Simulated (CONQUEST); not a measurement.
System: Pd, space group Fm-3m (No. 225).

Starting cell:
```
Pd
1.0
     2.75277    0.00000    0.00000
     0.00000    2.75277    0.00000
     0.00000    0.00000    3.89300
Pd
2
Direct
  0.00000 0.00000 0.00000
  0.50000 0.50000 0.50000
```

How it was computed, with CONQUEST 1.3: DFT in numerical atomic orbitals with pseudopotentials, no spin polarisation; energies at scaled volumes of the given cell, shape and fractions fixed, counted from the fit's minimum, third-order Birch-Murnaghan fit. Level: PBE.

| setting | value |
| --- | --- |
| k mesh | 10×10×7 |
| occupations | Fermi–Dirac |
| smearing width | 0.05 eV |
| potentials | PseudoDojo NC PBE |
| program settings | basis DZ, grid points 32,32,40 |

What does the calculation give for the energy and pressure against volume? The volume takes the values 13.865, 14.160, 14.455, 14.750, 15.045, 15.340, 15.635 Å³/atom.

A third-order Birch–Murnaghan fit gives V0 = 15.27 Å³/atom, B0 = 176 GPa and B′ = 5.3. The energy is 86.02 meV/atom at volume 13.865 Å³/atom and 4.72 meV/atom at 15.635 Å³/atom; the lowest computed point is at volume 15.340 Å³/atom (0.10 meV/atom). The pressure falls from 22.07 GPa at volume 13.865 Å³/atom to −3.91 GPa at 15.635 Å³/atom, and changes sign near 15.27 Å³/atom.

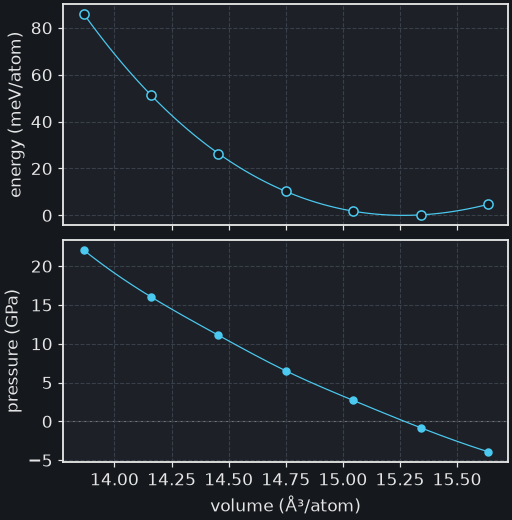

Keep in mind: small atomic basis.

The PBE equation of state behind this took 5.5 min of wall time on one thread of Intel Xeon 6975P-C (Granite Rapids). The host was shared with other jobs.
